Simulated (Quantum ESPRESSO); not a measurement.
# Run report: Ca, relaxation of cell and atoms (part 1 of 2)

Ca (Fm-3m, 1 atom in the cell), computed with Kohn-Sham DFT of a periodic cell, SCAN, SG15 PBE 1.2, no spin polarisation (Quantum ESPRESSO 7.5).

The structure derives from an entry of the Crystallography Open Database.

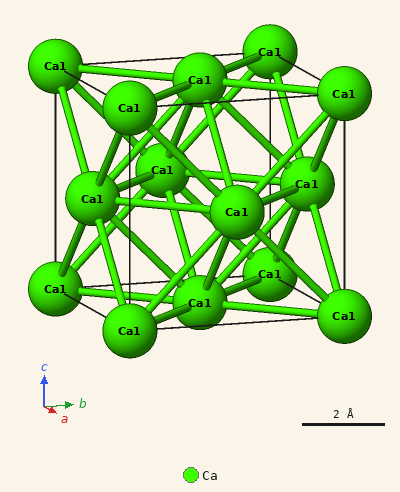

Figure 1. The structure as given in the input (ball-and-stick view of the cell 4 times as large as that of the calculation, set on its symmetry axes, seen slightly off an axis; atoms are numbered from 1 in the order of the input). An atom can appear more than once, as a periodic image. Near neighbours in the periodic cell (some may lie outside the picture): Ca has 12 Ca at 3.95 Å.

### Input file
```
&CONTROL
  calculation = 'vc-relax'
  prefix = 'pwscf'
  outdir = './tmp'
  pseudo_dir = './pseudo'
  tprnfor = .true.
  tstress = .true.
  disk_io = 'low'
  nstep = 40
  forc_conv_thr = 0.0004
  etot_conv_thr = 1d-05
/
&SYSTEM
  ibrav = 0
  nat = 1
  ntyp = 1
  ecutwfc = 68
  nbnd = 10
  input_dft = 'scan'
  occupations = 'smearing'
  smearing = 'fd'
  degauss = 0.00367493
  nosym = .true.
/
&ELECTRONS
  conv_thr = 1d-08
  electron_maxstep = 120
  mixing_beta = 0.5
/
&IONS
  ion_dynamics = 'bfgs'
/
&CELL
  cell_dynamics = 'bfgs'
  press = 0
  press_conv_thr = 0.3
/
ATOMIC_SPECIES
Ca    40.0780 Ca_ONCV_PBE-1.2.upf
CELL_PARAMETERS angstrom
   0.0000000000    2.7942000000    2.7942000000
   2.7942000000    0.0000000000    2.7942000000
   2.7942000000    2.7942000000    0.0000000000
ATOMIC_POSITIONS angstrom
Ca     0.0000000000    0.0000000000    0.0000000000
K_POINTS automatic
6 6 6 0 0 0
```

Run as:
```bash
OMP_NUM_THREADS=1 pw.x -in pw.in > pw.out
```

### Output
```
This program is part of the open-source Quantum ESPRESSO suite
     for quantum simulation of materials; please cite
         "P. Giannozzi et al., J. Phys.:Condens. Matter 21 395502 (2009);
         "P. Giannozzi et al., J. Phys.:Condens. Matter 29 465901 (2017);
         "P. Giannozzi et al., J. Chem. Phys. 152 154105 (2020);
          URL
     in publications or presentations arising from this work. More details at

     IMPORTANT: XC functional enforced from input :
     Exchange-correlation= SCAN
                           (   0   0   0   0   0 263 267)
     Any further DFT definition will be discarded
     Please, verify this is what you really want

     G-vector sticks info
     --------------------
     sticks:   dense  smooth     PW     G-vecs:    dense   smooth      PW
     Sum        1039    1039    313                22227    22227    3719

     Using Slab Decomposition

     bravais-lattice index     =            0
     lattice parameter (alat)  =       7.4674  a.u.
     unit-cell volume          =     294.4415 (a.u.)^3
     number of atoms/cell      =            1
     number of atomic types    =            1
     number of electrons       =        10.00
     number of Kohn-Sham states=           10
     kinetic-energy cutoff     =      68.0000  Ry
     charge density cutoff     =     272.0000  Ry
     scf convergence threshold =      1.0E-08
     mixing beta               =       0.5000
     number of iterations used =            8  plain     mixing
     energy convergence thresh.=      1.0E-05
     force convergence thresh. =      4.0E-04
     press convergence thresh. =      3.0E-01
     Exchange-correlation= SCAN
                           (   0   0   0   0   0 263 267)
     nstep                     =           40

     celldm(1)=   7.467433  celldm(2)=   0.000000  celldm(3)=   0.000000
     celldm(4)=   0.000000  celldm(5)=   0.000000  celldm(6)=   0.000000

     crystal axes: (cart. coord. in units of alat)
               a(1) = (   0.000000   0.707107   0.707107 )
               a(2) = (   0.707107   0.000000   0.707107 )
               a(3) = (   0.707107   0.707107   0.000000 )

     reciprocal axes: (cart. coord. in units 2 pi/alat)
               b(1) = ( -0.707107  0.707107  0.707107 )
               b(2) = (  0.707107 -0.707107  0.707107 )
               b(3) = (  0.707107  0.707107 -0.707107 )

     PseudoPot. # 1 for Ca read from file:
     Ca_ONCV_PBE-1.2.upf
     Pseudo is Norm-conserving, Zval = 10.0
     Generated using ONCVPSP code by D. R. Hamann
     Using radial grid of  602 points,  6 beta functions with:
                l(1) =   0
                l(2) =   0
                l(3) =   1
                l(4) =   1
                l(5) =   2
                l(6) =   2

     atomic species   valence    mass     pseudopotential
     Ca               10.00    40.07800     Ca( 1.00)

     No symmetry found

   Cartesian axes

     site n.     atom                  positions (alat units)
         1        Ca     tau(   1) = (   0.0000000   0.0000000   0.0000000  )

     number of k points=   112  Fermi-Dirac smearing, width (Ry)=  0.0037

     Number of k-points >= 100: set verbosity='high' to print them.

     Dense  grid:    22227 G-vectors     FFT dimensions: (  40,  40,  40)

     WARNING: libxc functional with ID  263 depends
      on external parameters: check the user_guide of
      QE if you need to modify them or to check their
      default values.

     Initial potential from superposition of free atoms

     starting charge       9.7961, renormalised to      10.0000
     Starting wfcs are random

     Self-consistent Calculation

     iteration #  1     ecut=    68.00 Ry     beta= 0.50
     Davidson diagonalization with overlap
     ethr =  1.00E-02,  avg # of iterations =  9.3

     total energy              =     -73.77404915 Ry
     estimated scf accuracy    <       4.28022452 Ry

     iteration #  2     ecut=    68.00 Ry     beta= 0.50
     Davidson diagonalization with overlap
     ethr =  1.00E-02,  avg # of iterations =  1.0

     total energy              =     -73.80118723 Ry
     estimated scf accuracy    <       1.05948059 Ry

     iteration #  3     ecut=    68.00 Ry     beta= 0.50
     Davidson diagonalization with overlap
     ethr =  1.00E-02,  avg # of iterations =  1.0

     total energy              =     -73.80575770 Ry
     estimated scf accuracy    <       0.00816113 Ry

     iteration #  4     ecut=    68.00 Ry     beta= 0.50
     Davidson diagonalization with overlap
     c_bands:  1 eigenvalues not converged
     ethr =  8.16E-05,  avg # of iterations =  5.5

     total energy              =     -73.80735349 Ry
     estimated scf accuracy    <       0.00052984 Ry

     iteration #  5     ecut=    68.00 Ry     beta= 0.50
     Davidson diagonalization with overlap
     c_bands:  1 eigenvalues not converged
     c_bands:  1 eigenvalues not converged
     ethr =  5.30E-06,  avg # of iterations =  4.5

     total energy              =     -73.80741865 Ry
     estimated scf accuracy    <       0.00003397 Ry

     iteration #  6     ecut=    68.00 Ry     beta= 0.50
     Davidson diagonalization with overlap
     ethr =  3.40E-07,  avg # of iterations =  2.6

     total energy              =     -73.80742841 Ry
     estimated scf accuracy    <       0.00000892 Ry

     iteration #  7     ecut=    68.00 Ry     beta= 0.50
     Davidson diagonalization with overlap
     ethr =  8.92E-08,  avg # of iterations =  2.0

     total energy              =     -73.80743070 Ry
     estimated scf accuracy    <       0.00000055 Ry

     iteration #  8     ecut=    68.00 Ry     beta= 0.50
     Davidson diagonalization with overlap
     ethr =  5.54E-09,  avg # of iterations =  3.8

     total energy              =     -73.80743130 Ry
     estimated scf accuracy    <       0.00000057 Ry

     iteration #  9     ecut=    68.00 Ry     beta= 0.50
     Davidson diagonalization with overlap
     ethr =  5.54E-09,  avg # of iterations =  2.0

     total energy              =     -73.80743143 Ry
     estimated scf accuracy    <       0.00000001 Ry

     iteration # 10     ecut=    68.00 Ry     beta= 0.50
     Davidson diagonalization with overlap
     ethr =  1.31E-10,  avg # of iterations =  3.1

     End of self-consistent calculation

     Number of k-points >= 100: set verbosity='high' to print the bands.

     the Fermi energy is     4.8784 ev

!    total energy              =     -73.80743144 Ry
     estimated scf accuracy    <          1.2E-09 Ry
     smearing contrib. (-TS)   =      -0.00123509 Ry
     internal energy E=F+TS    =     -73.80619635 Ry

     The total energy is F=E-TS. E is the sum of the following terms:
     one-electron contribution =     -40.45392432 Ry
     hartree contribution      =      20.23397371 Ry
     xc contribution           =     -10.17123384 Ry
     ewald contribution        =     -43.41501190 Ry

     convergence has been achieved in  10 iterations

     Forces acting on atoms (cartesian axes, Ry/au):

     atom    1 type  1   force =     0.00000000    0.00000000    0.00000000

     Total force =     0.000000     Total SCF correction =     0.000008

     Computing stress (Cartesian axis) and pressure

          total   stress  (Ry/bohr**3)                   (kbar)     P=       -3.79
  -0.00002575   0.00000000  -0.00000000           -3.79        0.00       -0.00
   0.00000000  -0.00002576  -0.00000000            0.00       -3.79       -0.00
  -0.00000000  -0.00000000  -0.00002575           -0.00       -0.00       -3.79

     BFGS Geometry Optimization
     Energy error            =      1.5E-05 Ry
     Gradient error          =      0.0E+00 Ry/Bohr
     Cell gradient error     =      3.8E+00 kbar

     number of scf cycles    =   1
     number of bfgs steps    =   0

     enthalpy           new  =     -73.8074314352 Ry

     new trust radius        =       0.0022099802 bohr
     new conv_thr            =       0.0000000100 Ry

     new unit-cell volume =    293.87318 a.u.^3 (    43.54751 Ang^3 )
     density =      1.52824 g/cm^3

CELL_PARAMETERS (angstrom)
   0.000000333   2.792400537   2.792401243
   2.792401048   0.000000225   2.792401351
   2.792401385   2.792400982  -0.000000112

ATOMIC_POSITIONS (angstrom)
Ca               0.0000000000        0.0000000000        0.0000000000

     NEW-OLD atomic charge density approx. for the potential
     New effective cutoffs (rho, wfc):  272.21   68.08

     Self-consistent Calculation

     iteration #  1     ecut=    68.00 Ry     beta= 0.50
     Davidson diagonalization with overlap
     ethr =  1.00E-06,  avg # of iterations =  2.0

     total energy              =     -73.80744282 Ry
     estimated scf accuracy    <       0.00001757 Ry

     iteration #  2     ecut=    68.00 Ry     beta= 0.50
     Davidson diagonalization with overlap
     ethr =  1.76E-07,  avg # of iterations =  1.7

     total energy              =     -73.80744519 Ry
     estimated scf accuracy    <       0.00000426 Ry

     iteration #  3     ecut=    68.00 Ry     beta= 0.50
     Davidson diagonalization with overlap
     ethr =  4.26E-08,  avg # of iterations =  1.0

     total energy              =     -73.80744531 Ry
     estimated scf accuracy    <       0.00000003 Ry

     iteration #  4     ecut=    68.00 Ry     beta= 0.50
     Davidson diagonalization with overlap
     ethr =  2.98E-10,  avg # of iterations =  2.6

     End of self-consistent calculation

     Number of k-points >= 100: set verbosity='high' to print the bands.

     the Fermi energy is     4.8913 ev

!    total energy              =     -73.80744532 Ry
     estimated scf accuracy    <          1.8E-09 Ry
     smearing contrib. (-TS)   =      -0.00122992 Ry
     internal energy E=F+TS    =     -73.80621540 Ry

     The total energy is F=E-TS. E is the sum of the following terms:
     one-electron contribution =     -40.40985948 Ry
     hartree contribution      =      20.21856191 Ry
     xc contribution           =     -10.17193613 Ry
     ewald contribution        =     -43.44298169 Ry

     convergence has been achieved in   4 iterations

     Forces acting on atoms (cartesian axes, Ry/au):

     atom    1 type  1   force =     0.00000000    0.00000000    0.00000000

     Total force =     0.000000     Total SCF correction =     0.000001

     Computing stress (Cartesian axis) and pressure

          total   stress  (Ry/bohr**3)                   (kbar)     P=       -3.38
  -0.00002300  -0.00000000  -0.00000000           -3.38       -0.00       -0.00
  -0.00000000  -0.00002300   0.00000000           -0.00       -3.38        0.00
  -0.00000000   0.00000000  -0.00002300           -0.00        0.00       -3.38

     Energy error            =      1.4E-05 Ry
     Gradient error          =      0.0E+00 Ry/Bohr
     Cell gradient error     =      3.4E+00 kbar

     number of scf cycles    =   2
     number of bfgs steps    =   1

     enthalpy           old  =     -73.8074314352 Ry
     enthalpy           new  =     -73.8074453174 Ry

     CASE: enthalpy          _new < enthalpy          _old

     WARNING: bfgs curvature condition failed, Theta= 0.897
     new trust radius        =       0.0033139034 bohr
     new conv_thr            =            1.0E-10 Ry

     new unit-cell volume =    293.02190 a.u.^3 (    43.42137 Ang^3 )
     density =      1.53268 g/cm^3

CELL_PARAMETERS (angstrom)
   0.000000379   2.789701484   2.789702415
   2.789702071   0.000000250   2.789702544
   2.789702459   2.789702002  -0.000000139

ATOMIC_POSITIONS (angstrom)
Ca               0.0000000000        0.0000000000        0.0000000000

     NEW-OLD atomic charge density approx. for the potential
     New effective cutoffs (rho, wfc):  272.74   68.21

     Self-consistent Calculation

     iteration #  1     ecut=    68.00 Ry     beta= 0.50
     Davidson diagonalization with overlap
     ethr =  1.00E-06,  avg # of iterations =  2.0

     total energy              =     -73.80745800 Ry
     estimated scf accuracy    <       0.00003917 Ry

     iteration #  2     ecut=    68.00 Ry     beta= 0.50
     Davidson diagonalization with overlap
     ethr =  3.92E-07,  avg # of iterations =  1.6

     total energy              =     -73.80746319 Ry
     estimated scf accuracy    <       0.00000961 Ry

     iteration #  3     ecut=    68.00 Ry     beta= 0.50
     Davidson diagonalization with overlap
     ethr =  9.61E-08,  avg # of iterations =  1.1

     total energy              =     -73.80746347 Ry
     estimated scf accuracy    <       0.00000006 Ry

     iteration #  4     ecut=    68.00 Ry     beta= 0.50
     Davidson diagonalization with overlap
     ethr =  6.21E-10,  avg # of iterations =  2.6

     total energy              =     -73.80746348 Ry
     estimated scf accuracy    <          4.1E-09 Ry

     iteration #  5     ecut=    68.00 Ry     beta= 0.50
     Davidson diagonalization with overlap
     ethr =  4.10E-11,  avg # of iterations =  2.6

     total energy              =     -73.80746348 Ry
     estimated scf accuracy    <          4.8E-10 Ry

     iteration #  6     ecut=    68.00 Ry     beta= 0.50
     Davidson diagonalization with overlap
     ethr =  4.79E-12,  avg # of iterations =  2.0

     total energy              =     -73.80746348 Ry
     estimated scf accuracy    <          1.0E-10 Ry

     iteration #  7     ecut=    68.00 Ry     beta= 0.50
     Davidson diagonalization with overlap
     ethr =  1.05E-12,  avg # of iterations =  2.1

     End of self-consistent calculation

     Number of k-points >= 100: set verbosity='high' to print the bands.

     the Fermi energy is     4.9109 ev

!    total energy              =     -73.80746348 Ry
     estimated scf accuracy    <          7.8E-12 Ry
     smearing contrib. (-TS)   =      -0.00122340 Ry
     internal energy E=F+TS    =     -73.80624008 Ry

     The total energy is F=E-TS. E is the sum of the following terms:
     one-electron contribution =     -40.34352862 Ry
     hartree contribution      =      20.19524947 Ry
     xc contribution           =     -10.17294973 Ry
     ewald contribution        =     -43.48501120 Ry

     convergence has been achieved in   7 iterations

     Forces acting on atoms (cartesian axes, Ry/au):

     atom    1 type  1   force =     0.00000000    0.00000000    0.00000000

     Total force =     0.000000     Total SCF correction =     0.000000

     Computing stress (Cartesian axis) and pressure

          total   stress  (Ry/bohr**3)                   (kbar)     P=       -2.87
  -0.00001948  -0.00000000  -0.00000000           -2.87       -0.00       -0.00
  -0.00000000  -0.00001948   0.00000000           -0.00       -2.87        0.00
  -0.00000000   0.00000000  -0.00001948           -0.00        0.00       -2.87

     Energy error            =      1.8E-05 Ry
     Gradient error          =      0.0E+00 Ry/Bohr
     Cell gradient error     =      2.9E+00 kbar

     number of scf cycles    =   3
     number of bfgs steps    =   2

     enthalpy           old  =     -73.8074453174 Ry
     enthalpy           new  =     -73.8074634801 Ry

     CASE: enthalpy          _new < enthalpy          _old

     new trust radius        =       0.0049684524 bohr
     new conv_thr            =            1.0E-10 Ry

     new unit-cell volume =    291.74806 a.u.^3 (    43.23260 Ang^3 )
     density =      1.53937 g/cm^3

CELL_PARAMETERS (angstrom)
   0.000000453   2.785652911   2.785654165
   2.785653673   0.000000298   2.785654320
   2.785654143   2.785653535  -0.000000172

ATOMIC_POSITIONS (angstrom)
Ca               0.0000000000        0.0000000000        0.0000000000

     NEW-OLD atomic charge density approx. for the potential
     New effective cutoffs (rho, wfc):  273.53   68.41

     Self-consistent Calculation

     iteration #  1     ecut=    68.00 Ry     beta= 0.50
     Davidson diagonalization with overlap
     ethr =  1.00E-06,  avg # of iterations =  2.0

     total energy              =     -73.80747301 Ry
     estimated scf accuracy    <       0.00008852 Ry

     iteration #  2     ecut=    68.00 Ry     beta= 0.50
     Davidson diagonalization with overlap
     ethr =  8.85E-07,  avg # of iterations =  1.5

     total energy              =     -73.80748406 Ry
     estimated scf accuracy    <       0.00002185 Ry

     iteration #  3     ecut=    68.00 Ry     beta= 0.50
     Davidson diagonalization with overlap
     ethr =  2.18E-07,  avg # of iterations =  1.1

     total energy              =     -73.80748468 Ry
     estimated scf accuracy    <       0.00000012 Ry

     iteration #  4     ecut=    68.00 Ry     beta= 0.50
     Davidson diagonalization with overlap
     ethr =  1.22E-09,  avg # of iterations =  2.8

     total energy              =     -73.80748471 Ry
     estimated scf accuracy    <          8.5E-09 Ry

     iteration #  5     ecut=    68.00 Ry     beta= 0.50
     Davidson diagonalization with overlap
     ethr =  8.51E-11,  avg # of iterations =  2.2

     total energy              =     -73.80748471 Ry
     estimated scf accuracy    <          1.2E-09 Ry

     iteration #  6     ecut=    68.00 Ry     beta= 0.50
     Davidson diagonalization with overlap
     ethr =  1.19E-11,  avg # of iterations =  2.0

     total energy              =     -73.80748471 Ry
     estimated scf accuracy    <          2.8E-10 Ry

     iteration #  7     ecut=    68.00 Ry     beta= 0.50
     Davidson diagonalization with overlap
     ethr =  2.84E-12,  avg # of iterations =  2.3

     End of self-consistent calculation

     Number of k-points >= 100: set verbosity='high' to print the bands.

     the Fermi energy is     4.9403 ev

!    total energy              =     -73.80748471 Ry
     estimated scf accuracy    <          1.5E-11 Ry
     smearing contrib. (-TS)   =      -0.00121315 Ry
     internal energy E=F+TS    =     -73.80627156 Ry

     The total energy is F=E-TS. E is the sum of the following terms:
     one-electron contribution =     -40.24387885 Ry
     hartree contribution      =      20.16030785 Ry
     xc contribution           =     -10.17449267 Ry
     ewald contribution        =     -43.54820790 Ry

     convergence has been achieved in   7 iterations

     Forces acting on atoms (cartesian axes, Ry/au):

     atom    1 type  1   force =     0.00000000    0.00000000    0.00000000

     Total force =     0.000000     Total SCF correction =     0.000000

     Computing stress (Cartesian axis) and pressure

          total   stress  (Ry/bohr**3)                   (kbar)     P=       -2.04
  -0.00001386  -0.00000000   0.00000000           -2.04       -0.00        0.00
  -0.00000000  -0.00001386   0.00000000           -0.00       -2.04        0.00
   0.00000000   0.00000000  -0.00001386            0.00        0.00       -2.04
```

Timing: a run of the SCAN cell relaxation behind this needed 11 min (wall time) on one thread of Arm Neoverse V2. The host was shared with other jobs, which can slow a run.
